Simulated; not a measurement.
# Magnetic state of EuCu2Sn2 from several starts

Aim: find out whether EuCu2Sn2 carries moments, and which collinear order costs least.

Main program and level: unnamed code; LDA with U = 6 eV on Eu f; plane-wave spin-polarised DFT, collinear, default PAW files, self-consistent single point.

### Step 1. The structure

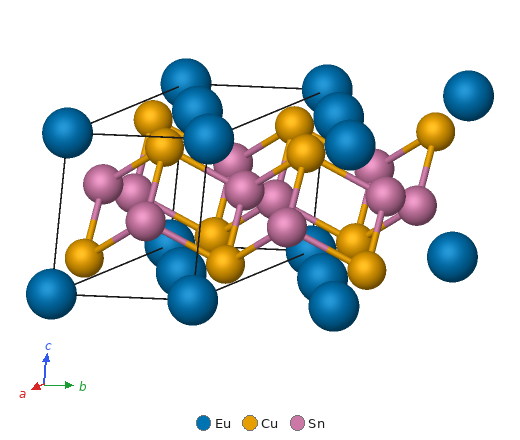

The starting structure, seen slightly off an axis (europium blue, copper orange, tin pink). 1×2×1 cells are drawn. This picture shows the conventional cell, with its axes. Some periodic images of atoms are drawn too.

As a file:

```cif
data_structure
_symmetry_space_group_name_H-M 'C2/m'
_symmetry_Int_Tables_number 12
_cell_length_a 11.1735
_cell_length_b 4.2903
_cell_length_c 4.7566
_cell_angle_alpha 90.000
_cell_angle_beta 108.694
_cell_angle_gamma 90.000
_cell_volume 215.99
loop_
_atom_site_label
_atom_site_type_symbol
_atom_site_symmetry_multiplicity
_atom_site_Wyckoff_symbol
_atom_site_fract_x
_atom_site_fract_y
_atom_site_fract_z
_atom_site_occupancy
Eu1 Eu 2 a 0.00000 0.00000 0.00000 1
Cu1 Cu 4 i 0.25786 0.00000 0.85592 1
Sn1 Sn 4 i 0.14098 0.50000 0.57186 1
```

### Step 2. Order 1, typed as ferro +

The first start has every moment pointing the same way.

Input file input.yaml:

```yaml
crystal:
  lattice:
    - [5.5867565948, -2.14516121, 0.0]
    - [5.5867565948, 2.14516121, 0.0]
    - [-1.5245850543, 0.0, 4.5056535195]
  atoms:
    - { symbol: Eu, position: [0.0, 0.0, 0.0], spin: 7.0 }
    - { symbol: Cu, position: [0.25785662, 0.25785662, 0.85591815] }
    - { symbol: Cu, position: [0.74214338, 0.74214338, 0.14408185] }
    - { symbol: Sn, position: [0.64098074, 0.64098074, 0.57185733] }
    - { symbol: Sn, position: [0.35901926, 0.35901926, 0.42814267] }
magnetization:
  spin_polarized: true
kpoints:
  mp_grid: { grid: [10, 10, 10] }
hamiltonian:
  xc: lda
  hubbard:
    sites: [{ species: Eu, l: f, u_eff: 6.0 }]
    projectors: ortho-atomic
scf:
  occupations: { method: fermi_dirac, width: 0.1 }
  lower_state_search: "off"
checkpoint:
  write: ground.run
  compress: false
  write_wavefunctions: false
  write_every: 100000
```

On the command line:

```
$ dft run input.yaml --threads 4 --pin off --max-ram 8192MiB --backend cpu --events-out ev --progress --plain --runs-dir out
```

Numbers of over 12 decimals in the logs are rounded to 6 here.

What it wrote:

```text
Engine: dft, aarch64-unknown-linux-gnu
Pseudopotentials: kind: paw
Pseudopotential: Eu, paw, valence charge 17, recommended cutoff 420 eV (normal), Eu.paw
Pseudopotential: Cu, paw, valence charge 19, recommended cutoff 420 eV (normal), Cu.paw
Pseudopotential: Sn, paw, valence charge 14, recommended cutoff 420 eV (normal), Sn.paw
Functional definition: SPW92
  exchange = slater_x
  correlation = pw_c
Crystal: 5 atoms, lattice volume = 107.996 Å³
Basis set: ecut = 420 eV, 2101 PW (Γ)
Bands: 54, of which v1, the nominal top of the filled ones, is band 42 counted from 1 (41 counted from 0)
Symmetry: 4 space group operations
Space group: C2/m (ITA 12), of the structure as read, at distance tolerance 4.8e-5 Å
Magnetic group: BNS 12.58 (UNI 65), of the structure as read, at distance tolerance 4.8e-5 Å
k-points: 282 of 1000
Non-local potential: Eu, projectors of the file, l = 0: 3, l = 1: 2, l = 2: 2, l = 3: 3
Non-local potential: Cu, projectors of the file, l = 0: 3, l = 1: 2, l = 2: 3, l = 3: 1
Non-local potential: Sn, projectors of the file, l = 0: 2, l = 1: 2, l = 2: 2, l = 3: 2
PAW form: soft (Blöchl's): semilocal exchange-correlation on the pseudo side does not see the compensation charge
PAW frozen core: Eu, regenerated for the run's functional, and the local potential with it (the file was generated under x = pbe(κ = 0.804, μ = 0.219515), c = pbe(β = 0.066725))
PAW frozen core: Cu, regenerated for the run's functional, and the local potential with it (the file was generated under x = pbe(κ = 0.804, μ = 0.219515), c = pbe(β = 0.066725))
PAW frozen core: Sn, regenerated for the run's functional, and the local potential with it (the file was generated under x = pbe(κ = 0.804, μ = 0.219515), c = pbe(β = 0.066725))
PAW one-centre angular grid: Eu, 590 points (default); XC on 64 Gauss nodes
PAW one-centre angular grid: Cu, 590 points (default); XC on 64 Gauss nodes
PAW one-centre angular grid: Sn, 590 points (default); XC on 64 Gauss nodes
Initial density: superposition of atomic densities (chi_scale 0.1, normalization cell)
Starting moments: Σ|m| = 7 μB on 1 of 5 sites
Initial wavefunctions: pseudopotential atomic-orbital guess
Functional: x = slater, c = lda
SCF iter   1: F=—  HF=-33440.315897 eV  |F-HF|=—  |Δ(HF+E_count)|=         —  Δρ=2.31e-1 (↑2.31e-1 ↓1.85e-1)  dr2=4.48e1  dr2_m=3.00e1  M=7.467 μB ∫|m|=7.674 μB  β_m=1.00  ethr=3.10e-3  ⟨swp⟩=6.6  Hψ=113557  notcnv=0  defer=4
preconditioner: auto → Kerker (q_TF=auto, 2.611 Å⁻¹)  [metal: Δε(μ)=0.000 eV  Ē_g=13.384 eV  σ=0.100 eV  W_gap=0.00  n_scr=32 (ndim 8)  ℏωp=28.8 eV  f_vac=0.000  D(μ)=3.37/eV (n_scr^D=28)]
spin=Collinear: Kerker preconditioning applied to the charge; magnetization (m = ρ↑ − ρ↓) channel mixes plain (no charge-response kernel on spin).
SCF iter   2: F=—  HF=-33431.037248 eV  |F-HF|=—  |Δ(HF+E_count)|=    9.28e0  Δρ=5.26e-2 (↑5.26e-2 ↓3.75e-2)  dr2=3.49e0  dr2_m=5.68e-1  M=7.202 μB ∫|m|=7.300 μB  β_m=1.00  ethr=3.10e-3  ⟨swp⟩=3.5  Hψ=83350  notcnv=0  defer=2293
SCF iter   3: F=—  HF=-33432.862513 eV  |F-HF|=—  |Δ(HF+E_count)|=    1.83e0  Δρ=2.18e-2 (↑2.18e-2 ↓1.20e-2)  dr2=1.05e0  dr2_m=6.59e-2  M=7.151 μB ∫|m|=7.241 μB  β_m=1.00  ethr=3.10e-3  ⟨swp⟩=2.4  Hψ=63330  notcnv=0  defer=2629
SCF iter   4: F=—  HF=-33435.051997 eV  |F-HF|=—  |Δ(HF+E_count)|=    2.19e0  Δρ=9.35e-3 (↑9.35e-3 ↓8.12e-3)  dr2=2.25e-1  dr2_m=9.89e-3  M=7.096 μB ∫|m|=7.182 μB  β_m=1.00  ethr=1.26e-3  ⟨swp⟩=3.2  Hψ=62319  notcnv=0  defer=2348
SCF iter   5: F=—  HF=-33436.811357 eV  |F-HF|=—  |Δ(HF+E_count)|=    1.76e0  Δρ=6.95e-3 (↑6.95e-3 ↓6.55e-3)  dr2=1.35e-1  dr2_m=6.29e-4  M=7.107 μB ∫|m|=7.182 μB  β_m=1.00  ethr=2.71e-4  ⟨swp⟩=2.1  Hψ=57681  notcnv=0  defer=2372
SCF iter   6: F=—  HF=-33437.345202 eV  |F-HF|=—  |Δ(HF+E_count)|=   5.34e-1  Δρ=7.80e-3 (↑7.80e-3 ↓7.01e-3)  dr2=1.70e-1  dr2_m=2.87e-3  M=7.089 μB ∫|m|=7.163 μB  β_m=0.30  ethr=1.63e-4  ⟨swp⟩=2.1  Hψ=56321  notcnv=0  defer=2331
SCF iter   7: F=—  HF=-33437.578764 eV  |F-HF|=—  |Δ(HF+E_count)|=   2.34e-1  Δρ=2.20e-3 (↑2.20e-3 ↓1.94e-3)  dr2=1.77e-2  dr2_m=6.24e-4  M=7.097 μB ∫|m|=7.169 μB  β_m=1.00  ethr=1.63e-4  ⟨swp⟩=2.1  Hψ=54618  notcnv=0  defer=2344
SCF iter   8: F=—  HF=-33437.681118 eV  |F-HF|=—  |Δ(HF+E_count)|=   1.02e-1  Δρ=1.03e-3 (↑1.03e-3 ↓1.01e-3)  dr2=2.16e-3  dr2_m=1.08e-4  M=7.093 μB ∫|m|=7.164 μB  β_m=1.00  ethr=2.13e-5  ⟨swp⟩=2.2  Hψ=50436  notcnv=0  defer=2344
SCF iter   9: F=—  HF=-33437.733808 eV  |F-HF|=—  |Δ(HF+E_count)|=   5.27e-2  Δρ=1.33e-3 (↑1.33e-3 ↓1.25e-3)  dr2=3.84e-3  dr2_m=1.45e-4  M=7.089 μB ∫|m|=7.162 μB  β_m=0.30  ethr=2.60e-6  ⟨swp⟩=2.1  Hψ=54151  notcnv=0  defer=2341
SCF iter  10: F=—  HF=-33437.755979 eV  |F-HF|=—  |Δ(HF+E_count)|=   2.22e-2  Δρ=8.30e-4 (↑7.69e-4 ↓8.30e-4)  dr2=1.69e-3  dr2_m=5.85e-5  M=7.091 μB ∫|m|=7.162 μB  β_m=1.00  ethr=2.60e-6  ⟨swp⟩=2.0  Hψ=46165  notcnv=0  defer=2323
SCF iter  11: F=—  HF=-33437.767134 eV  |F-HF|=—  |Δ(HF+E_count)|=   1.12e-2  Δρ=1.75e-4 (↑1.40e-4 ↓1.75e-4)  dr2=8.22e-5  dr2_m=1.03e-5  M=7.091 μB ∫|m|=7.162 μB  β_m=0.30  ethr=2.04e-6  ⟨swp⟩=2.0  Hψ=38497  notcnv=0  defer=2322
Mixer restart at iter 11: flushing history
spin-set hold released at iteration 11 (settled: charge residual and site-moment steps within their bounds): the magnetisation degrees of freedom join the quasi-Newton model from the next iteration; the mixer history was flushed
SCF iter  12: F=—  HF=-33437.772461 eV  |F-HF|=—  |Δ(HF+E_count)|=   5.33e-3  Δρ=1.76e-4 (↑1.58e-4 ↓1.76e-4)  dr2=4.60e-5  dr2_m=2.05e-5  M=7.091 μB ∫|m|=7.162 μB  β_m=0.64  ethr=9.91e-8  ⟨swp⟩=2.5  Hψ=48425  notcnv=0  defer=2320
SCF iter  13: F=—  HF=-33437.777852 eV  |F-HF|=—  |Δ(HF+E_count)|=   5.39e-3  Δρ=1.35e-4 (↑1.29e-4 ↓1.35e-4)  dr2=2.41e-5  dr2_m=8.80e-6  M=7.091 μB ∫|m|=7.161 μB  β_m=0.70  ethr=5.54e-8  ⟨swp⟩=3.0  Hψ=54301  notcnv=0  defer=2320
SCF iter  14: F=—  HF=-33437.777869 eV  |F-HF|=—  |Δ(HF+E_count)|=   1.73e-5  Δρ=1.98e-4 (↑1.98e-4 ↓1.88e-4)  dr2=1.02e-4  dr2_m=2.00e-6  M=7.091 μB ∫|m|=7.161 μB  β_m=0.54  ethr=2.90e-8  ⟨swp⟩=2.0  Hψ=51893  notcnv=0  defer=2320  recentre
SCF iter  15: F=—  HF=-33437.777850 eV  |F-HF|=—  |Δ(HF+E_count)|=   1.92e-5  Δρ=3.16e-5 (↑3.16e-5 ↓2.80e-5)  dr2=2.96e-6  dr2_m=6.34e-7  M=7.091 μB ∫|m|=7.161 μB  β_m=0.77  ethr=2.90e-8  ⟨swp⟩=2.0  Hψ=51839  notcnv=0  defer=2321
SCF iter  16: F=—  HF=-33437.777850 eV  |F-HF|=—  |Δ(HF+E_count)|=   2.42e-7  Δρ=9.56e-6 (↑9.56e-6 ↓8.15e-6)  dr2=6.16e-7  dr2_m=1.28e-8  M=7.091 μB ∫|m|=7.161 μB  β_m=0.88  ethr=3.57e-9  ⟨swp⟩=2.2  Hψ=41353  notcnv=0  defer=2321
SCF iter  17: F=—  HF=-33437.777850 eV  |F-HF|=—  |Δ(HF+E_count)|=   4.73e-8  Δρ=1.05e-5 (↑1.05e-5 ↓6.69e-6)  dr2=1.81e-7  dr2_m=2.23e-8  M=7.091 μB ∫|m|=7.161 μB  β_m=0.74  ethr=7.42e-10  ⟨swp⟩=2.0  Hψ=40964  notcnv=0  defer=2321
SCF iter  18: F=-33437.777850 eV  HF=-33437.777850 eV  |F-HF|=1.76e-8  |Δ(HF+E_count)|=   6.55e-8  Δρ=3.21e-6 (↑3.21e-6 ↓1.24e-6)  dr2=1.99e-8  dr2_m=1.48e-9  M=7.091 μB ∫|m|=7.161 μB  ethr=1.20e-10  ⟨swp⟩=11.8  Hψ=122536  notcnv=0
SCF 1 converged in 18 iterations: F = -33437.777850 eV  dr2 = 1.99e-8
  greatest PAW one-centre occupation: 1.000 electrons in one spin orbital (limit 2), on the Cu atom at site 2 (counted from 0), in its partial waves of l = 0
SCF converged after 18 iterations
Magnetization: 7.0911 μB (45.0456 up, 37.9544 down)
Absolute magnetization: 7.1636 μB (∫|ρ↑−ρ↓|, with the PAW one-centre terms)
Spin contamination: 0.0816 ħ² per cell (⟨S²⟩ above its minimum at these occupations)
Per-site moments (μB) at R_I (Å): [(6.912818, 1.306823), (-0.00301055, 1.064983), (-0.00301055, 1.064983), (-0.00527872, 1.068835), (-0.00527872, 1.068835)]
Free energy (F): -33437.777850 eV
Harris-Foulkes:  -33437.777850 eV  (|F-HF|=1.76e-8)
Internal energy: -33437.705828 eV  (E = F + TS)
E sigma→0 (E₀):  -33437.741839 eV
Entropy (-TS):   -0.072022 eV (-14.404 meV/atom)
Fermi energy:    12.212041 eV
--- Per-component energies (eV) ---
  E_band       = -999.582316
  E_kinetic    = 1329.963401
  E_local      = -14371.367700  (includes V_loc(G=0)·N_el)
  E_nonlocal   = 1221.536688
  E_hartree    = 6662.805523
  E_xc         = -1111.085381
  E_vxc        = -630.097747  (∫ρ·V_xc dr)
  E_hubbard    = 0.173750  (on-site DFT+U / exact-exchange correction)
  E_vhub       = -20.524114  (the Hubbard potential's part of the band-sum identity)
  E_paw        = -17373.673364  (= ΣΔE_a)
  E_vpaw       = -1854.695013  (= ΣTr[D̂ρ^β])
  E_aug_tail   = 0.000426  (compensation charges beyond the density's cutoff)
  E_ewald      = -9798.943175
  E_core_change = 2.884005  (= ΣΔE_core)
  E_smearing   = -0.072022  (= −TS)
  E_closure    = 0.000000  (closes the sum)
  Σ components = -33437.777850   (vs F -33437.777850, Δ=0.00e0)
Occupation matrices written to <dir>
```

Wall time 75 s (4 threads of Arm Neoverse V2, shared host); peak memory 2.5 GiB; 4.7 min of CPU time.

The column dr2 measures how far the density is from self-consistency, as an energy; F and HF (Harris–Foulkes) agree once it is small.

Site moment by atom:

| atom | site moment (μB) |
| --- | --- |
| Eu1 | 6.91 |
| Cu2 | 0.00 |
| Cu3 | 0.00 |
| Sn4 | -0.01 |
| Sn5 | -0.01 |

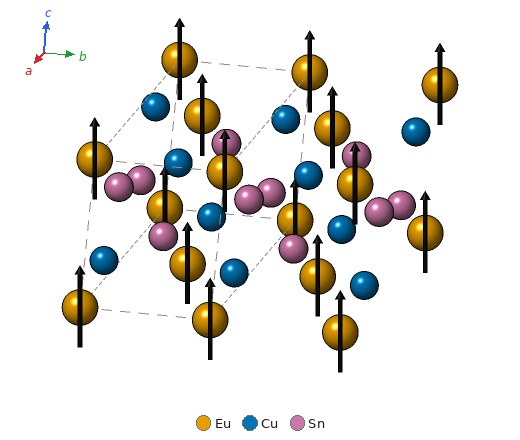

Site moment as arrows, the longest 6.91 μB. Up and down stand for the sign. Arrows give size and sign along the axis of quantisation, drawn up and down the page. 1×2×1 conventional cells are drawn. Some periodic images of atoms are drawn too.

The run ends ferromagnetic, with moments up to 6.91 μB.

### Step 3. Start 2: antiferro q=(0,1/2,1/2) +−

Wavevectors q are in fractions of the reciprocal vectors of the first cell as typed.

Opposed moments come next; the k mesh has the same density, so that energies compare.

This order needs a doubled cell of 10 atoms.

input.yaml, the sections that differ from step 2:

```yaml
crystal:
  lattice:
    - [5.5867565948, -2.14516121, 0.0]
    - [11.1735131896, 4.29032242, 0.0]
    - [4.0621715405, 2.14516121, 4.5056535195]
  atoms:
    - { symbol: Eu, position: [0.0, 0.0, 0.0], spin: 7.0 }
    - { symbol: Eu, position: [0.0, 0.5, 0.0], spin: -7.0 }
    - { symbol: Cu, position: [0.25785662, 0.700969235, 0.85591815] }
    - { symbol: Cu, position: [0.25785662, 0.200969235, 0.85591815] }
    - { symbol: Cu, position: [0.74214338, 0.299030765, 0.14408185] }
    - { symbol: Cu, position: [0.74214338, 0.799030765, 0.14408185] }
    - { symbol: Sn, position: [0.64098074, 0.034561705, 0.57185733] }
    - { symbol: Sn, position: [0.64098074, 0.534561705, 0.57185733] }
    - { symbol: Sn, position: [0.35901926, 0.965438295, 0.42814267] }
    - { symbol: Sn, position: [0.35901926, 0.465438295, 0.42814267] }
kpoints:
  mp_grid: { grid: [10, 5, 10] }
# magnetization, hamiltonian, scf, checkpoint: as in step 2
```

What it wrote:

```text
[...]
Crystal: 10 atoms, lattice volume = 215.992 Å³
Basis set: ecut = 420 eV, 4211 PW (Γ)
Bands: 108, of which v1, the nominal top of the filled ones, is band 83 counted from 1 (82 counted from 0)
Symmetry: 2 space group operations
[...]
k-points: 252 of 500
[...]
Starting moments: Σ|m| = 14 μB on 2 of 10 sites
Starting magnetic order: antiferromagnet; a translation exchanges its spin sublattices: spin-degenerate at every k-point
[...]
the translation (0, 0.5, 0) carries every atom to within crystal.symmetry.tolerance of an atom of its element with the starting moment reversed, but both spin channels are solved: the dense FFT box has an odd point count along it
SCF iter   1: F=—  HF=-66880.708047 eV  |F-HF|=—  |Δ(HF+E_count)|=         —  Δρ=2.09e-1 (↑2.09e-1 ↓2.09e-1)  dr2=9.06e1  dr2_m=6.00e1  M=-0.000 μB ∫|m|=15.302 μB  β_m=1.00  ethr=3.10e-3  ⟨swp⟩=6.0  Hψ=202546  notcnv=0  defer=255
[...]
SCF iter  21: F=-66875.555906 eV  HF=-66875.555906 eV  |F-HF|=6.40e-10  |Δ(HF+E_count)|=   2.62e-9  Δρ=2.74e-7 (↑2.68e-7 ↓2.74e-7)  dr2=5.76e-10  dr2_m=5.40e-11  M=-0.000 μB ∫|m|=14.286 μB  ethr=7.08e-12  ⟨swp⟩=2.1  Hψ=133379  notcnv=0
SCF 1 converged in 21 iterations: F = -66875.555906 eV  dr2 = 5.76e-10
[...]
SCF converged after 21 iterations
an eigenvalue changed by more than its tolerance at an iteration that met the thresholds in force, so the SCF went on 2 times: the last check was not made
the last check of whether an eigenvalue changes by more than its tolerance under the output density was not made (no_room)
Magnetization: -0.0000 μB (83.0000 up, 83.0000 down)
Absolute magnetization: 14.2979 μB (∫|ρ↑−ρ↓|, with the PAW one-centre terms)
[...]
Per-site moments (μB) at R_I (Å): [(6.912334, 1.306823), (-6.912334, 1.306823), (0.00190807, 1.064983), (-0.00190808, 1.064983), (0.00190807, 1.064983), (-0.00190808, 1.064983), (0.0007929, 1.068835), (-0.0007929, 1.068835), (0.0007929, 1.068835), (-0.0007929, 1.068835)]
Free energy (F): -66875.555906 eV
[...]
Internal energy: -66875.411299 eV  (E = F + TS)
E sigma→0 (E₀):  -66875.483602 eV
Entropy (-TS):   -0.144607 eV (-14.461 meV/atom)
Fermi energy:    12.210911 eV
[...]
Occupation matrices written to <dir>
```

It took 6.1 min on 4 threads; peak memory 7.4 GiB; 24 min of CPU time.

Site moment by atom:

| atom | site moment (μB) |
| --- | --- |
| Eu1 | 6.91 |
| Eu2 | -6.91 |
| Cu3 | 0.00 |
| Cu4 | 0.00 |
| Cu5 | 0.00 |
| Cu6 | 0.00 |
| Sn7 | 0.00 |
| Sn8 | 0.00 |
| Sn9 | 0.00 |
| Sn10 | 0.00 |

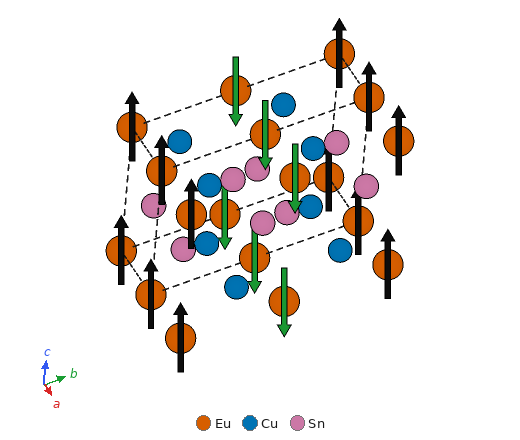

Site moment as arrows, the longest 6.91 μB. Up and down stand for the sign. Arrows give size and sign along the axis of quantisation, drawn up and down the page. The two directions have two colours. 2×1×1 cells are drawn. Some periodic images of atoms are drawn too.

The run ends antiferromagnetic, with moments up to 6.91 μB.

### Step 4. Start 3: antiferro q=(1/2,1/2,1/2) +−

A self-consistent run from these starting moments shows which magnetic state they lead to.

The cell is doubled to 10 atoms to hold this order.

This run holds the same structure in another cell (a 5.984 → 11.969 Å, b 11.969 → 11.174 Å, α 44.9 → 50.9°, β 62.0 → 44.9°, γ 42.0 → 21.0°).

input.yaml, the sections that differ from step 3:

```yaml
crystal:
  lattice:
    - [11.1735131896, -4.29032242, 0.0]
    - [11.1735131896, 0.0, 0.0]
    - [4.0621715405, -2.14516121, 4.5056535195]
  atoms:
    - { symbol: Eu, position: [0.0, 0.0, 0.0], spin: 7.0 }
    - { symbol: Eu, position: [0.5, 0.0, 0.0], spin: -7.0 }
    - { symbol: Cu, position: [0.572040925, 0.25785662, 0.85591815] }
    - { symbol: Cu, position: [0.072040925, 0.25785662, 0.85591815] }
    - { symbol: Cu, position: [0.927959075, 0.74214338, 0.14408185] }
    - { symbol: Cu, position: [0.427959075, 0.74214338, 0.14408185] }
    - { symbol: Sn, position: [0.714071335, 0.64098074, 0.57185733] }
    - { symbol: Sn, position: [0.214071335, 0.64098074, 0.57185733] }
    - { symbol: Sn, position: [0.785928665, 0.35901926, 0.42814267] }
    - { symbol: Sn, position: [0.285928665, 0.35901926, 0.42814267] }
kpoints:
  mp_grid: { grid: [5, 10, 10] }
# magnetization, hamiltonian, scf, checkpoint: as in step 3
```

What it wrote:

```text
[...]
Free energy (F): -66875.554619 eV
[...]
Internal energy: -66875.409818 eV  (E = F + TS)
E sigma→0 (E₀):  -66875.482219 eV
Entropy (-TS):   -0.144801 eV (-14.480 meV/atom)
Fermi energy:    12.209785 eV
[...]
Occupation matrices written to <dir>
[key lines of the parts left out:]
SCF converged after 19 iterations
Magnetization: -0.0000 μB (83.0000 up, 83.0000 down)
```

Wall time 2.7 min (4 threads); peak memory 4.9 GiB.

Site moment by atom:

| atom | site moment (μB) |
| --- | --- |
| Eu1 | 6.91 |
| Eu2 | -6.91 |
| Cu3 | 0.00 |
| Cu4 | 0.00 |
| Cu5 | 0.00 |
| Cu6 | 0.00 |
| Sn7 | 0.00 |
| Sn8 | 0.00 |
| Sn9 | 0.00 |
| Sn10 | 0.00 |

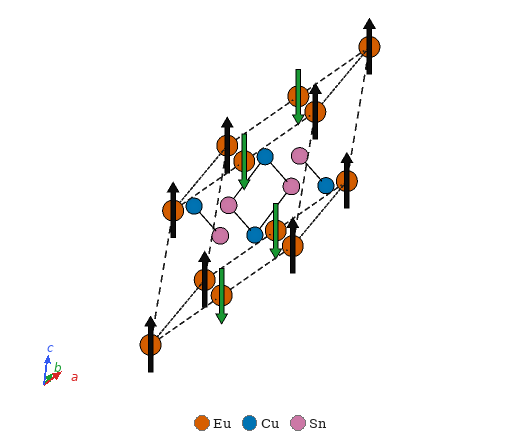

Site moment as arrows, the longest 6.91 μB. Up and down stand for the sign. Arrows give size and sign along the axis of quantisation, drawn up and down the page. The two directions have two colours. Some periodic images of atoms are drawn too.

The run ends antiferromagnetic, with moments up to 6.91 μB, 0.108 meV an atom above the first run in free energy.

(Part 1 of 2 ends here.)

[Logs and program files are shortened in this print: banners, set-up blocks, solver, clock and traceback lines can be left out without a mark of their own.]

[Logs are printed without paths, hosts, clocks, repeated set-up lines and the standing remarks that a program may print on its own settings, such as how far it seeks lower states.]

[Hosts, paths, dates, database ids (printed as entryN), source tags and the programs' standing remarks are cut or masked in the printed files.]

[Where a cell is said to come from a database of computed structures, the database is the Materials Project.]
